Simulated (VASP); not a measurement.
# A VASP study of FeSi (SCAN): structure first, properties next, part 4 of 9

Aim: relax FeSi with SCAN, compute its properties on that cell and hold them against experiment. Left out of this account: 1 further run (phonons: its modes failed a check). The start is a computed cell from the Materials Project.

VASP 6.6.1, plane waves and PAW; the level of theory is named at each step.

Still holding for the runs below: The magnetic state follows from one typed start and may not be the lowest. The k-mesh is coarse for a metal.

So far. Step 4 (Band structure (SCAN)): Spin up: of the bands kept, 2 cross the Fermi level on this path. Spin down: of the bands kept, 5 cross the Fermi level on this path. Step 5 (Density of states (SCAN)): The finer mesh and the other smearing move the Fermi level by -0.02 eV from the 5×5×5 run, a small shift, which tests the Fermi level alone. Of the states within 0.3 eV of the Fermi level, the largest shares in the PAW spheres are Fe d 88 %. The rest lies in smaller channels or between the spheres.

## 6. Volume scan with SCAN, volume scale 0.94

Level of this step: SCAN, spin-polarised from a ferromagnetic start; plane waves and PAW (Fe, Si) (VASP).

An equation of state needs energies on both sides of the minimum, all on one mesh and cutoff.

INCAR

```
SYSTEM = FeSi
PREC = Accurate
ENCUT = 400
EDIFF = 1E-06
NELM = 100
ISMEAR = 0
SIGMA = 0.05
LREAL = .FALSE.
ALGO = Normal
METAGGA = SCAN
LASPH = .TRUE.
NBANDS = 39
ISPIN = 2
MAGMOM = 1.207 1.207 1.207 1.207 -0.087 -0.087 -0.087 -0.087
LMAXMIX = 4
LORBIT = 11
LWAVE = .FALSE.
LCHARG = .FALSE.
KPAR = 4
ISIF = 2
```

POSCAR

```
FeSi
1.0
    4.3246842277      0.0000000000      0.0000000000
    0.0000000000      4.3246842277      0.0000000000
    0.0000000000      0.0000000000      4.3246842277
Fe Si
4 4
Direct
    0.8598900321      0.6401099679      0.3598900321
    0.6401099679      0.3598900321      0.8598900321
    0.3598900321      0.8598900321      0.6401099679
    0.1401099679      0.1401099679      0.1401099679
    0.1551726265      0.3448273735      0.6551726265
    0.3448273735      0.6551726265      0.1551726265
    0.6551726265      0.1551726265      0.3448273735
    0.8448273735      0.8448273735      0.8448273735
```

KPOINTS

```
Automatic mesh
0
Gamma
5 5 5
0 0 0
```

PAW data sets: Fe and Si (PBE family, release 64).

On the command line:

```console
mpirun -np 4 vasp_std
```

The program printed:

```text
[... set-up lines as in an earlier step ...]
 entering main loop
       N       E                     dE             d eps       ncg     rms          rms(c)
DAV:   1     0.266939823312E+03    0.26694E+03   -0.16714E+04  1716   0.118E+03
DAV:   2    -0.102087985685E+03   -0.36903E+03   -0.34321E+03  1716   0.314E+02
DAV:   3    -0.127886068290E+03   -0.25798E+02   -0.24180E+02  1977   0.101E+02
DAV:   4    -0.128800793059E+03   -0.91472E+00   -0.90868E+00  2321   0.184E+01
DAV:   5    -0.128822180847E+03   -0.21388E-01   -0.21383E-01  2154   0.266E+00    0.410E+01
DAV:   6    -0.125946406993E+03    0.28758E+01   -0.10137E+02  2173   0.138E+02    0.283E+01
DAV:   7    -0.114598842439E+03    0.11348E+02   -0.35524E+01  2085   0.875E+01    0.969E+00
DAV:   8    -0.115385031278E+03   -0.78619E+00   -0.33116E+00  1776   0.105E+01    0.463E+00
DAV:   9    -0.115194145470E+03    0.19089E+00   -0.40895E-01  2457   0.791E+00    0.222E+00
DAV:  10    -0.115195674875E+03   -0.15294E-02   -0.64946E-02  2442   0.223E+00    0.131E+00
DAV:  11    -0.115226721795E+03   -0.31047E-01   -0.33176E-02  2646   0.195E+00    0.158E+00
DAV:  12    -0.115205502745E+03    0.21219E-01   -0.14151E-02  2640   0.132E+00    0.140E+00
DAV:  13    -0.115163089521E+03    0.42413E-01   -0.49426E-02  2708   0.281E+00    0.537E-01
DAV:  14    -0.115175230124E+03   -0.12141E-01   -0.28573E-02  2610   0.176E+00    0.476E-01
DAV:  15    -0.115175748206E+03   -0.51808E-03   -0.91342E-03  2571   0.112E+00    0.347E-01
DAV:  16    -0.115177539239E+03   -0.17910E-02   -0.49527E-03  2714   0.821E-01    0.486E-01
DAV:  17    -0.115176235518E+03    0.13037E-02   -0.72518E-03  2601   0.927E-01    0.101E-01
DAV:  18    -0.115176065688E+03    0.16983E-03   -0.18435E-03  1744   0.319E-01    0.169E-01
DAV:  19    -0.115175789651E+03    0.27604E-03   -0.48384E-04  2637   0.256E-01    0.166E-02
DAV:  20    -0.115175857114E+03   -0.67463E-04   -0.19721E-04  1858   0.124E-01    0.576E-02
DAV:  21    -0.115175807135E+03    0.49979E-04   -0.22785E-05  2698   0.531E-02    0.300E-02
DAV:  22    -0.115175789346E+03    0.17788E-04   -0.63940E-06  2171   0.234E-02    0.122E-02
DAV:  23    -0.115175778287E+03    0.11059E-04   -0.22051E-06  1391   0.214E-02    0.740E-03
DAV:  24    -0.115175782343E+03   -0.40555E-05   -0.31494E-06  1526   0.166E-02    0.875E-03
DAV:  25    -0.115175782887E+03   -0.54408E-06   -0.29000E-07   949   0.443E-03
   1 F= -.11517578E+03 E0= -.11516834E+03  d E =-.148772E-01  mag=     2.8246
```

The job ended after 41 s (4 MPI ranks of Intel Xeon 6975P-C (Granite Rapids), shared host; peak memory 0.78 GiB).

From OUTCAR (step 6):

```text
   k-points           NKPTS =     11   k-points in BZ     NKDIM =     11   number of bands    NBANDS=     39

   ENCUT  =  400.0 eV  29.40 Ry    5.42 a.u.   7.05  7.05  7.05*2*pi/ulx,y,z

   NELECT =      48.0000    total number of electrons

 E-fermi :  10.7745

 spin component 1
 k-point     1 :       0.0000    0.0000    0.0000
  band No.  band energies     occupation
    ...
     20       9.9338      1.00000
     21       9.9338      1.00000
     22       9.9339      1.00000
     23      10.0766      1.00000
     24      10.0768      1.00000
     25      11.0513      0.00000
     26      11.0514      0.00000
     27      11.0517      0.00000
     28      14.2229      0.00000
     29      14.2230      0.00000
    ...

 k-point     2 :       0.2000    0.0000    0.0000
  band No.  band energies     occupation
    ...
     21       9.7292      1.00000
     22       9.9860      1.00000
     23      10.0893      1.00000
     24      10.2317      1.00000
     25      10.7114      0.96281
     26      10.9110      0.00006
     27      11.7680      0.00000
     28      13.4161      0.00000
     29      13.4426      0.00000
     30      13.8288      0.00000
    ...

  Total        7.4222708      7.4222708      7.4222708      0.0000000      0.0000000      0.0000000
  in kB      147.0226236    147.0226236    147.0226236      0.0000000      0.0000000      0.0000000
  external PRESSURE =     147.0226236 kB  Pullay stress =       0.0000000 kB

 POSITION                                       TOTAL-FORCE (eV/Angst)
 -----------------------------------------------------------------------------------
      3.71875      2.76827      1.55641        -0.115179      0.115179     -0.115179
      2.76827      1.55641      3.71875         0.115179     -0.115179     -0.115179
      1.55641      3.71875      2.76827        -0.115179     -0.115179      0.115179
      0.60593      0.60593      0.60593         0.115179      0.115179      0.115179
      0.67107      1.49127      2.83341         0.073957     -0.073957      0.073957
      1.49127      2.83341      0.67107        -0.073957      0.073957      0.073957
      2.83341      0.67107      1.49127         0.073957      0.073957     -0.073957
      3.65361      3.65361      3.65361        -0.073957     -0.073957     -0.073957
 -----------------------------------------------------------------------------------
    total drift:                                0.000005      0.000008      0.000000

  FREE ENERGIE OF THE ION-ELECTRON SYSTEM (eV)
  ---------------------------------------------------
  free  energy   TOTEN  =      -115.1757828867 eV

  energy  without entropy=     -115.1609056549  energy(sigma->0) =     -115.16834427

 magnetization (x)
# of ion       s       p       d       tot
------------------------------------------
    1        0.005  -0.001   0.811   0.815
    2        0.005  -0.001   0.811   0.815
    3        0.005  -0.001   0.811   0.815
    4        0.005  -0.001   0.811   0.815
    5       -0.014  -0.043   0.000  -0.057
    6       -0.014  -0.043   0.000  -0.057
    7       -0.014  -0.043   0.000  -0.057
    8       -0.014  -0.043   0.000  -0.057
--------------------------------------------------
tot         -0.037  -0.178   3.245   3.030

[... 3 parts as in an earlier step ...]

[... 17 further parts left out ...]
```

The scan keeps the cell's shape and the fractional positions fixed.

This step gave:

* SCF cycles: 25
* bands: 39
* irreducible k-points: 11
* free energy (TOTEN): -115.1758 eV
* energy at zero smearing: -115.1683 eV
* Fermi energy: 10.77 eV
* pressure: 14.70 GPa
* moment of the cell, from the last line of the log: 2.825 μB

Spin moment in the PAW sphere by atom:

```csv
atom,spin moment in the PAW sphere (μB)
Fe1,0.815
Fe2,0.815
Fe3,0.815
Fe4,0.815
Si5,-0.057
Si6,-0.057
Si7,-0.057
Si8,-0.057
```

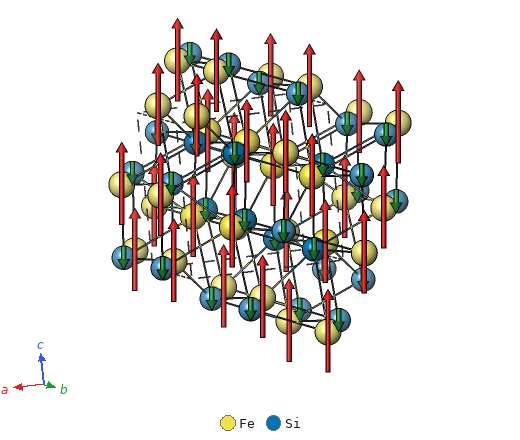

Spin moment in the PAW sphere as arrows, the longest 0.815 μB. Up and down stand for the sign. Arrows give size and sign along the axis of quantisation, drawn up and down the page. Each arrow also spans its atom, so small moments look longer than they are. The two directions have two colours. 1×2×1 cells are drawn. Some periodic images of atoms are drawn too.

Force by atom:

```csv
atom,x (eV/Å),y (eV/Å),z (eV/Å),size
Fe1,-0.115,0.115,-0.115,0.199
Fe2,0.115,-0.115,-0.115,0.199
Fe3,-0.115,-0.115,0.115,0.199
Fe4,0.115,0.115,0.115,0.199
Si5,0.074,-0.074,0.074,0.128
Si6,-0.074,0.074,0.074,0.128
Si7,0.074,0.074,-0.074,0.128
Si8,-0.074,-0.074,-0.074,0.128
```

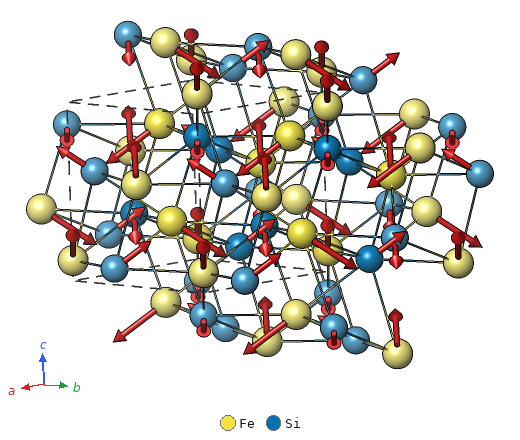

Force as arrows, the longest 0.199 eV/Å. 1×2×1 cells are drawn. Some periodic images of atoms are drawn too.

The pressure here is 14.70 GPa.

## 7. Volume scan with SCAN, volume scale 0.96

INCAR is that of step 6.

POSCAR, as its differences from that of step 6:

```diff
@@ -2,5 +2,5 @@
 1.0
-    4.3246842277      0.0000000000      0.0000000000
-    0.0000000000      4.3246842277      0.0000000000
-    0.0000000000      0.0000000000      4.3246842277
+    4.3551407539      0.0000000000      0.0000000000
+    0.0000000000      4.3551407539      0.0000000000
+    0.0000000000      0.0000000000      4.3551407539
 Fe Si
```

KPOINTS is that of step 6.

On the command line:

```console
mpirun -np 4 vasp_std
```

The program printed:

```text
[... set-up lines as in an earlier step ...]
 entering main loop
       N       E                     dE             d eps       ncg     rms          rms(c)
DAV:   1     0.261656702157E+03    0.26166E+03   -0.16471E+04  1716   0.116E+03
DAV:   2    -0.102946252476E+03   -0.36460E+03   -0.33968E+03  1716   0.311E+02
DAV:   3    -0.128173729600E+03   -0.25227E+02   -0.23543E+02  1977   0.988E+01
DAV:   4    -0.129096677320E+03   -0.92295E+00   -0.91721E+00  2379   0.183E+01
DAV:   5    -0.129115944301E+03   -0.19267E-01   -0.19263E-01  2223   0.250E+00    0.399E+01
DAV:   6    -0.126723893863E+03    0.23921E+01   -0.10520E+02  2180   0.140E+02    0.295E+01
DAV:   7    -0.114635362776E+03    0.12089E+02   -0.36918E+01  2093   0.885E+01    0.945E+00
DAV:   8    -0.115532901623E+03   -0.89754E+00   -0.35363E+00  1821   0.107E+01    0.466E+00
DAV:   9    -0.115356007955E+03    0.17689E+00   -0.42486E-01  2506   0.780E+00    0.200E+00
DAV:  10    -0.115359921925E+03   -0.39140E-02   -0.75263E-02  2313   0.238E+00    0.101E+00
DAV:  11    -0.115368922124E+03   -0.90002E-02   -0.46587E-02  2693   0.193E+00    0.511E-01
DAV:  12    -0.115368705615E+03    0.21651E-03   -0.55561E-03  2160   0.722E-01    0.216E-01
DAV:  13    -0.115368159850E+03    0.54577E-03   -0.11036E-03  2539   0.272E-01    0.119E-01
DAV:  14    -0.115368235629E+03   -0.75779E-04   -0.19574E-04  2062   0.120E-01    0.541E-02
DAV:  15    -0.115368237564E+03   -0.19353E-05   -0.97595E-05  2196   0.803E-02    0.203E-02
DAV:  16    -0.115368261268E+03   -0.23704E-04   -0.15793E-05  1968   0.352E-02    0.103E-02
DAV:  17    -0.115368235331E+03    0.25937E-04   -0.35559E-06  1834   0.153E-02    0.353E-03
DAV:  18    -0.115368230052E+03    0.52786E-05   -0.89431E-07  1232   0.689E-03    0.214E-03
DAV:  19    -0.115368233296E+03   -0.32440E-05   -0.17340E-07  1117   0.357E-03    0.124E-03
DAV:  20    -0.115368235898E+03   -0.26017E-05   -0.42307E-08  1047   0.164E-03    0.459E-04
DAV:  21    -0.115368235449E+03    0.44931E-06   -0.13244E-08  1040   0.107E-03
   1 F= -.11536824E+03 E0= -.11536599E+03  d E =-.448200E-02  mag=     4.0202
```

Run time: 33 s. Hardware: 4 MPI ranks; peak memory 0.77 GiB; 2.1 min of CPU time.

Parts of OUTCAR (step 7):

```text
   ENCUT  =  400.0 eV  29.40 Ry    5.42 a.u.   7.10  7.10  7.10*2*pi/ulx,y,z

   NELECT =      48.0000    total number of electrons

 E-fermi :  10.6206

 spin component 1
 k-point     1 :       0.0000    0.0000    0.0000
  band No.  band energies     occupation
    ...
     23       9.5298      1.00000
     24       9.5299      1.00000
     25      10.5190      0.99796
     26      10.5191      0.99795
     27      10.5191      0.99795
     28      13.7857      0.00000
     29      13.7858      0.00000
     30      13.7859      0.00000
     31      14.2176      0.00000
     32      14.2176      0.00000
    ...

 k-point     2 :       0.2000    0.0000    0.0000
  band No.  band energies     occupation
    ...
     22       9.4476      1.00000
     23       9.5541      1.00000
     24       9.7411      1.00000
     25      10.2125      1.00000
     26      10.3798      1.00000
     27      11.2876      0.00000
     28      12.9139      0.00000
     29      12.9662      0.00000
     30      13.2936      0.00000
     31      13.5623      0.00000
    ...

  Total        5.6151563      5.6151563      5.6151563     -0.0000000     -0.0000000     -0.0000000
  in kB      108.9095205    108.9095205    108.9095205     -0.0000000     -0.0000000     -0.0000000
  external PRESSURE =     108.9095205 kB  Pullay stress =       0.0000000 kB

 POSITION                                       TOTAL-FORCE (eV/Angst)
 -----------------------------------------------------------------------------------
      3.74494      2.78777      1.56737        -0.098208      0.098208     -0.098208
      2.78777      1.56737      3.74494         0.098208     -0.098208     -0.098208
      1.56737      3.74494      2.78777        -0.098208     -0.098208      0.098208
      0.61020      0.61020      0.61020         0.098208      0.098208      0.098208
      0.67580      1.50177      2.85337        -0.017539      0.017539     -0.017539
      1.50177      2.85337      0.67580         0.017539     -0.017539     -0.017539
      2.85337      0.67580      1.50177        -0.017539     -0.017539      0.017539
      3.67934      3.67934      3.67934         0.017539      0.017539      0.017539
 -----------------------------------------------------------------------------------
    total drift:                                0.000008      0.000012      0.000000

  FREE ENERGIE OF THE ION-ELECTRON SYSTEM (eV)
  ---------------------------------------------------
  free  energy   TOTEN  =      -115.3682354486 eV

  energy  without entropy=     -115.3637534503  energy(sigma->0) =     -115.36599445

 magnetization (x)
# of ion       s       p       d       tot
------------------------------------------
    1        0.008   0.001   1.143   1.151
    2        0.008   0.001   1.143   1.151
    3        0.008   0.001   1.143   1.151
    4        0.008   0.001   1.143   1.151
    5       -0.019  -0.058   0.000  -0.077
    6       -0.019  -0.058   0.000  -0.077
    7       -0.019  -0.058   0.000  -0.077
    8       -0.019  -0.058   0.000  -0.077
--------------------------------------------------
tot         -0.046  -0.228   4.570   4.296

[... 5 parts as in an earlier step ...]

[... 16 further parts left out ...]
```

Numbers from this step:

| Property | Result |
| --- | --- |
| SCF cycles | 21 |
| free energy (TOTEN) | -115.3682 eV |
| energy at zero smearing | -115.3660 eV |
| Fermi energy | 10.62 eV |
| pressure | 10.89 GPa |
| moment of the cell, from the last line of the log | 4.020 μB |

Spin moment in the PAW sphere by atom:

```csv
atom,spin moment in the PAW sphere (μB)
Fe1,1.15
Fe2,1.15
Fe3,1.15
Fe4,1.15
Si5,-0.08
Si6,-0.08
Si7,-0.08
Si8,-0.08
```

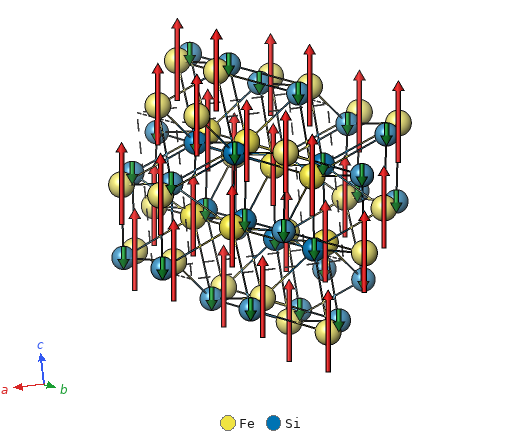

Spin moment in the PAW sphere as arrows, the longest 1.15 μB. Up and down stand for the sign. Arrows give size and sign along the axis of quantisation, drawn up and down the page. Each arrow also spans its atom, so small moments look longer than they are. The two directions have two colours. 1×2×1 cells are drawn. Some periodic images of atoms are drawn too.

Force by atom:

```csv
atom,x (eV/Å),y (eV/Å),z (eV/Å),size
Fe1,-0.098,0.098,-0.098,0.170
Fe2,0.098,-0.098,-0.098,0.170
Fe3,-0.098,-0.098,0.098,0.170
Fe4,0.098,0.098,0.098,0.170
Si5,-0.018,0.018,-0.018,0.030
Si6,0.018,-0.018,-0.018,0.030
Si7,-0.018,-0.018,0.018,0.030
Si8,0.018,0.018,0.018,0.030
```

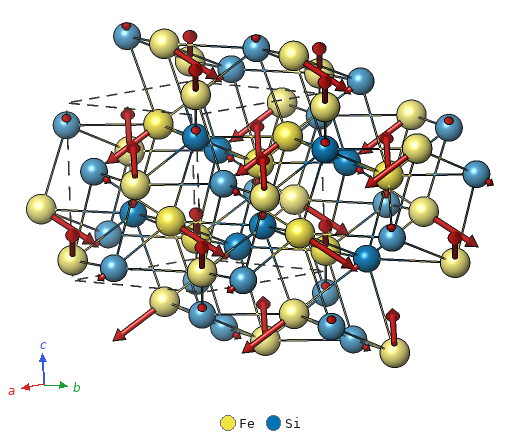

Force as arrows, the longest 0.170 eV/Å. 1×2×1 cells are drawn. Some periodic images of atoms are drawn too.

The pressure falls from 14.70 to 10.89 GPa.

## 8. Volume scan with SCAN, volume scale 0.98

INCAR is that of step 7.

POSCAR, as its differences from that of step 7:

```diff
@@ -2,5 +2,5 @@
 1.0
-    4.3551407539      0.0000000000      0.0000000000
-    0.0000000000      4.3551407539      0.0000000000
-    0.0000000000      0.0000000000      4.3551407539
+    4.3851771565      0.0000000000      0.0000000000
+    0.0000000000      4.3851771565      0.0000000000
+    0.0000000000      0.0000000000      4.3851771565
 Fe Si
```

KPOINTS is that of step 7.

On the command line:

```console
mpirun -np 4 vasp_std
```

The program printed:

```text
[... set-up lines as in an earlier step ...]
 entering main loop
       N       E                     dE             d eps       ncg     rms          rms(c)
DAV:   1     0.262840025522E+03    0.26284E+03   -0.16533E+04  1716   0.115E+03
DAV:   2    -0.103097569330E+03   -0.36594E+03   -0.34160E+03  1716   0.311E+02
DAV:   3    -0.128386892482E+03   -0.25289E+02   -0.23554E+02  1991   0.987E+01
DAV:   4    -0.129327136343E+03   -0.94024E+00   -0.93367E+00  2307   0.184E+01
[...]
DAV:  17    -0.115453285056E+03   -0.33660E-05   -0.93564E-07  1253   0.834E-03    0.360E-03
DAV:  18    -0.115453293756E+03   -0.87002E-05   -0.39638E-07  1131   0.498E-03    0.156E-03
DAV:  19    -0.115453294138E+03   -0.38179E-06   -0.94662E-08  1075   0.263E-03
   1 F= -.11545329E+03 E0= -.11545084E+03  d E =-.491486E-02  mag=     4.0965
```

The job ended after 38 s (4 MPI ranks; peak memory 0.82 GiB).

OUTCAR, selected parts (step 8):

```text
  Total        2.6487684      2.6487684      2.6487684      0.0000000      0.0000000      0.0000000
  in kB       50.3260841     50.3260841     50.3260841      0.0000000      0.0000000      0.0000000
  external PRESSURE =      50.3260841 kB  Pullay stress =       0.0000000 kB

 POSITION                                       TOTAL-FORCE (eV/Angst)
 -----------------------------------------------------------------------------------
      3.77077      2.80700      1.57818        -0.044355      0.044355     -0.044355
      2.80700      1.57818      3.77077         0.044355     -0.044355     -0.044355
      1.57818      3.77077      2.80700        -0.044355     -0.044355      0.044355
      0.61441      0.61441      0.61441         0.044355      0.044355      0.044355
      0.68046      1.51213      2.87305        -0.009119      0.009119     -0.009119
      1.51213      2.87305      0.68046         0.009119     -0.009119     -0.009119
      2.87305      0.68046      1.51213        -0.009119     -0.009119      0.009119
      3.70472      3.70472      3.70472         0.009119      0.009119      0.009119
 -----------------------------------------------------------------------------------
    total drift:                               -0.000004     -0.000000     -0.000000

  FREE ENERGIE OF THE ION-ELECTRON SYSTEM (eV)
  ---------------------------------------------------
  free  energy   TOTEN  =      -115.4532941380 eV

  energy  without entropy=     -115.4483792790  energy(sigma->0) =     -115.45083671

 magnetization (x)
# of ion       s       p       d       tot
------------------------------------------
    1        0.008  -0.001   1.176   1.183
    2        0.008  -0.001   1.176   1.183
    3        0.008  -0.001   1.176   1.183
    4        0.008  -0.001   1.176   1.183
    5       -0.020  -0.062   0.000  -0.082
    6       -0.020  -0.062   0.000  -0.082
    7       -0.020  -0.062   0.000  -0.082
    8       -0.020  -0.062   0.000  -0.082
--------------------------------------------------
tot         -0.050  -0.252   4.706   4.405

[... 1 part as in an earlier step ...]

[... 2 further parts left out ...]
[key lines of the parts left out:]
E-fermi :  10.3759
```

The pressure falls from 10.89 to 5.03 GPa.

The run ends at a pressure of 5.03 GPa, with forces up to 0.077 eV/Å.

(Part 4 of 9 ends here.)

[Lines on the potential files, build, host, timing and source positions are cut from VASP's logs without a mark.]

[Logs are printed without paths, hosts, clocks, repeated set-up lines and the standing remarks that a program may print on its own settings, such as how far it seeks lower states.]

[Hosts, paths, dates, database ids (printed as entryN), source tags and the programs' standing remarks are cut or masked in the printed files.]

[A measured line is paired with the nearest computed mode of its activity, which favours agreement.]

[In band tables of VASP the shares of atoms and orbitals are scaled to a sum of 1 inside the atoms' spheres.]
